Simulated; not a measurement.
## Run report: YZnSi, single-point calculation

The run: single-point calculation of YZnSi (P-6m2, 3 atoms in the cell). Method and program: DFT, PBEsol, plane waves, PAW, no spin polarisation.

The structure derives from a Materials Project entry. Some settings of this run were made unusual or wrong on purpose. Figures and captions count atoms from 1; the log counts them from 0 in places.

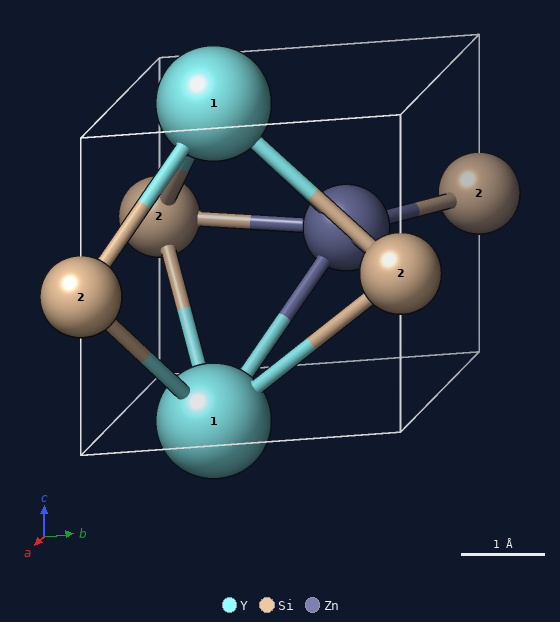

Fig. 1: The input geometry (ball-and-stick view of the cell of the calculation, seen slightly off an axis; atoms are numbered from 1 in the order of the input). An atom can appear more than once, as a periodic image. Near neighbours in the periodic cell (some may lie outside the picture): Y has 6 Si at 3.08 Å and 6 Zn at 3.08 Å; Si has 6 Y at 3.08 Å and 3 Zn at 2.34 Å; Zn has 3 Si at 2.34 Å and 6 Y at 3.08 Å.

What the run reported:

```csv
quantity,value
outcome,converged
space group (tolerance 0.01 Å),P-6m2 (187)
electrons treated,27
free energy,−7698.4565 eV
Fermi energy,10.845 eV
gap on the k-point mesh,none (metallic)
pressure,−2.20 GPa
largest force (length of the vector),under 0.001 eV/Å
hardware,"8 threads of Arm Neoverse V2, 24 GiB of memory available, shared host"
wall time,1.4 s (CPU time 10 s)
peak memory,0.54 GiB
```

What went wrong:

A setting was made wrong on purpose: a smearing of electronvolts (`scf.occupations`). So wide a smearing fills empty bands and washes out gaps and moments. The run converged all the same; its numbers are those of the faulty input and shouldn't be used.

The input:
```yaml
crystal:
  lattice:
    - [4.0597683881, 2.8e-09, 0.0]
    - [-2.0298841965, 3.5158625562, 0.0]
    - [0.0, 0.0, 3.9937947916]
  atoms:
    - { symbol: "Y", position: [0.6666666667, 0.3333333333, 0.0] }
    - { symbol: Si, position: [0.0, 0.0, 0.5] }
    - { symbol: Zn, position: [0.3333333333, 0.6666666667, 0.5] }
basis:
  ecutwfc: 420
kpoints:
  mp_grid: { grid: [9, 9, 8] }
hamiltonian:
  xc: pbesol
scf:
  occupations: { method: methfessel_paxton, width: 5.0 }
  max_iter: 50
output:
  forces: true
  eigenvalues: true
  stress: true
```

Launched with:
```bash
dft run input.yaml --threads 8 --pin off --max-ram 14336MiB --backend cpu --events-out ev --progress --plain --runs-dir out
```

What the program printed:
```
band count auto-derived: 37 (N_el = 27.0; filled up to band 14; 18 by the electrons, moments and atoms)
Engine: dft, aarch64-unknown-linux-gnu
Pseudopotentials: kind: paw
Pseudopotential: Y, paw, valence charge 11, recommended cutoff 420 eV (normal), Y.paw
Pseudopotential: Si, paw, valence charge 4, recommended cutoff 420 eV (normal), Si.paw
Pseudopotential: Zn, paw, valence charge 12, recommended cutoff 420 eV (normal), Zn.paw
Functional definition: PBEsol
  exchange = pbesol_x
  correlation = pbesol_c
Crystal: 3 atoms, lattice volume = 57.006 Å³
Basis set: ecut = 420 eV, 1117 PW (Γ), exchange–correlation on 60×60×54 points (8 copies of the dense FFT grid, shifted against one another)
Bands: 37, of which v1, the nominal top of the filled ones, is band 14 counted from 1 (13 counted from 0)
Symmetry: 12 space group operations
Space group: P-6m2 (ITA 187), of the structure as read, at distance tolerance 3.8e-5 Å
k-points: 60 of 648 (time reversal used)
Non-local potential: Y, projectors of the file, l = 0: 3, l = 1: 2, l = 2: 2, l = 3: 1
Non-local potential: Si, projectors of the file, l = 0: 2, l = 1: 2, l = 2: 2
Non-local potential: Zn, projectors of the file, l = 0: 2, l = 1: 2, l = 2: 3, l = 3: 1
PAW form: soft (Blöchl's): semilocal exchange-correlation on the pseudo side does not see the compensation charge
PAW frozen core: Y, regenerated for the run's functional, and the local potential with it (the file was generated under x = pbe(κ = 0.804, μ = 0.2195149727645171), c = pbe(β = 0.06672455060314922))
PAW frozen core: Si, regenerated for the run's functional, and the local potential with it (the file was generated under x = pbe(κ = 0.804, μ = 0.2195149727645171), c = pbe(β = 0.06672455060314922))
PAW frozen core: Zn, regenerated for the run's functional, and the local potential with it (the file was generated under x = pbe(κ = 0.804, μ = 0.2195149727645171), c = pbe(β = 0.06672455060314922))
PAW one-centre angular grid: Y, 590 points (default); XC on 64 Gauss nodes
PAW one-centre angular grid: Si, 110 points (default); XC on 64 Gauss nodes
PAW one-centre angular grid: Zn, 590 points (default); XC on 64 Gauss nodes
Initial density: superposition of atomic densities (neutral atoms: chi_scale 0, normalization atom), corrected by the library's trained network
Initial wavefunctions: pseudopotential atomic-orbital guess
Functional: x = pbesol(κ = 0.804, μ = 0.12345679012345678), c = pbesol(β = 0.046)
SCF iter   1: F=—  HF=-7698.650518 eV  |F-HF|=—  |Δ(HF+E_count)|=         —  Δρ=3.38e-2  dr2=5.70e-1  ethr=1.77e-3  ⟨swp⟩=6.5  Hψ=10584  notcnv=0
preconditioner: auto → Kerker (q_TF=auto, 2.409 Å⁻¹)  [metal: Δε(μ)=0.030 eV  Ē_g=21.982 eV  σ=5.000 eV  W_gap=0.01  n_scr=20 (ndim 8)  ℏωp=24.6 eV  f_vac=0.000  D(μ)=1.44/eV (n_scr^D=8)]
SCF iter   2: F=—  HF=-7698.555193 eV  |F-HF|=—  |Δ(HF+E_count)|=   9.53e-2  S|Δr|=    0.00e0  Δρ=2.22e-2  dr2=2.90e-1  ethr=1.77e-3  ⟨swp⟩=1.0  Hψ=2700  notcnv=0
SCF iter   3: F=—  HF=-7698.476368 eV  |F-HF|=—  |Δ(HF+E_count)|=   7.88e-2  S|Δr|=    0.00e0  Δρ=9.37e-3  dr2=5.92e-2  ethr=1.07e-3  ⟨swp⟩=1.0  Hψ=2220  notcnv=0
SCF iter   4: F=—  HF=-7698.455644 eV  |F-HF|=—  |Δ(HF+E_count)|=   2.07e-2  S|Δr|=    0.00e0  Δρ=1.43e-3  dr2=9.85e-4  ethr=2.19e-4  ⟨swp⟩=1.0  Hψ=2713  notcnv=0
SCF iter   5: F=—  HF=-7698.456684 eV  |F-HF|=—  |Δ(HF+E_count)|=   1.04e-3  S|Δr|=    0.00e0  Δρ=1.18e-3  dr2=7.95e-4  ethr=3.65e-6  ⟨swp⟩=2.0  Hψ=2520  notcnv=0
SCF iter   6: F=—  HF=-7698.456548 eV  |F-HF|=—  |Δ(HF+E_count)|=   1.36e-4  S|Δr|=    0.00e0  Δρ=2.59e-4  dr2=3.13e-5  ethr=2.95e-6  ⟨swp⟩=2.0  Hψ=2790  notcnv=0
SCF iter   7: F=—  HF=-7698.456511 eV  |F-HF|=—  |Δ(HF+E_count)|=   3.67e-5  S|Δr|=    0.00e0  Δρ=1.17e-4  dr2=7.52e-6  ethr=1.16e-7  ⟨swp⟩=2.0  Hψ=2548  notcnv=0
SCF iter   8: F=—  HF=-7698.456510 eV  |F-HF|=—  |Δ(HF+E_count)|=   1.25e-6  S|Δr|=    0.00e0  Δρ=5.97e-5  dr2=1.68e-6  ethr=2.78e-8  ⟨swp⟩=1.0  Hψ=2220  notcnv=0
SCF iter   9: F=-7698.456510 eV  HF=-7698.456510 eV  |F-HF|=9.24e-8  |Δ(HF+E_count)|=   3.50e-7  S|Δr|=    0.00e0  Δρ=1.47e-5  dr2=9.63e-8  ethr=3.70e-10  ⟨swp⟩=4.9  Hψ=8664  notcnv=0
SCF 1 converged in 9 iterations: F = -7698.456510 eV  dr2 = 9.63e-8
  greatest PAW one-centre occupation: 1.005 electrons in one spin orbital (limit 2), on the Zn atom at site 2 (counted from 0), in its partial waves of l = 2
SCF converged after 9 iterations
Stability not checked: this state was not tested for a lower state beside it, because cold or Methfessel-Paxton smearing, or corrected tetrahedra, fill the levels in a way that the test cannot read (fill_not_monotonic; see scf.lower_state_search)
Free energy (F): -7698.456510 eV
Harris-Foulkes:  -7698.456510 eV  (|F-HF|=9.24e-8)
Internal energy: -7701.226337 eV  (E = F + TS)
E sigma→0 (E₀):  -7699.148967 eV
Entropy (-TS):   2.769828 eV (923.276 meV/atom)
Fermi energy:    10.845450 eV
--- Per-component energies (eV) ---
  E_band       = -26.270055
  E_kinetic    = 481.885989
  E_local      = -2386.181260  (includes V_loc(G=0)·N_el)
  E_nonlocal   = 693.491632
  E_hartree    = 971.419243
  E_xc         = -365.198459
  E_vxc        = -301.535146  (∫ρ·V_xc dr)
  E_paw        = -5064.936475  (= ΣΔE_a)
  E_vpaw       = -456.753203  (= ΣTr[D̂ρ^β])
  E_aug_tail   = -0.000342  (compensation charges beyond the density's cutoff)
  E_ewald      = -2032.684353
  E_core_change = 0.977688  (= ΣΔE_core)
  E_smearing   = 2.769828  (= −TS)
  E_closure    = -0.000000  (closes the sum)
  Σ components = -7698.456510   (vs F -7698.456510, Δ=0.00e0)
--- Forces (eV/Å), atoms counted from 1 ---
  atom   1  Y     -0.00000000     0.00000000     0.00000000
  atom   2  Si    -0.00000000     0.00000000     0.00000000
  atom   3  Zn     0.00000000    -0.00000000     0.00000000
  max |Σ_I F_I| component: 1.11e-16 eV/Å
--- Stress (GPa, compression-positive) ---
       -1.340783      -0.000000       0.000000
       -0.000000      -1.340783       0.000000
        0.000000       0.000000      -3.930341
  P = ⅓ Tr σ = -2.2040 GPa (-22.040 kbar)
--- Band table (eV; the first three rows and the last of 60) ---
  k-point 0: bands = ["-31.3424", "-11.4018", "-11.3510", "-11.3510", "0.4300", "4.1049", "4.1049", "4.4918", "4.5836", "4.5836", "9.7608", "9.7608", "10.1673", "10.4133", "12.6186", "13.9594", "13.9594", "14.4632", "14.4632", "15.9926", "15.9926", "16.4518", "19.5871", "20.8682", "20.8682", "24.1341", "25.0453", "27.7354", "27.7354", "28.8003", "28.8003", "29.2001", "31.4780", "31.4780", "33.9096", "34.3522", "34.3522"]
  k-point 1: bands = ["-31.3414", "-11.4262", "-11.3490", "-11.3490", "0.5612", "4.0978", "4.0978", "4.5197", "4.5777", "4.5777", "8.9470", "9.8927", "9.8927", "11.3818", "12.8310", "13.0267", "13.0267", "15.3450", "15.3450", "15.7858", "15.7858", "17.0880", "18.9145", "21.4436", "21.4436", "23.3492", "25.9649", "27.1906", "27.1906", "28.8777", "28.9203", "28.9203", "31.4964", "31.4964", "33.4904", "34.0445", "34.1858"]
  k-point 2: bands = ["-31.3390", "-11.4844", "-11.3440", "-11.3440", "0.9088", "4.0822", "4.0822", "4.5618", "4.5618", "4.6053", "7.5633", "10.2763", "10.2763", "12.1977", "12.1977", "12.3749", "13.3231", "14.2921", "14.2921", "17.3907", "17.3907", "17.5176", "18.8363", "21.5593", "22.5029", "22.5029", "25.8563", "25.8563", "27.7719", "28.6087", "29.3831", "29.3831", "30.7413", "31.7977", "31.7977", "33.8359", "33.8359"]
  k-point 59: bands = ["-31.3251", "-11.5107", "-11.4478", "-11.4409", "2.5508", "4.3253", "4.3540", "4.4492", "4.4856", "5.0457", "5.4951", "7.7871", "8.5519", "9.9194", "13.7622", "14.9933", "15.2718", "15.4449", "15.7279", "16.1262", "18.1811", "18.2663", "20.0149", "23.1110", "24.4826", "24.5445", "25.9120", "26.2842", "26.5853", "26.6731", "27.4530", "27.8684", "28.7996", "29.6852", "31.0653", "32.5134", "32.7886"]
```
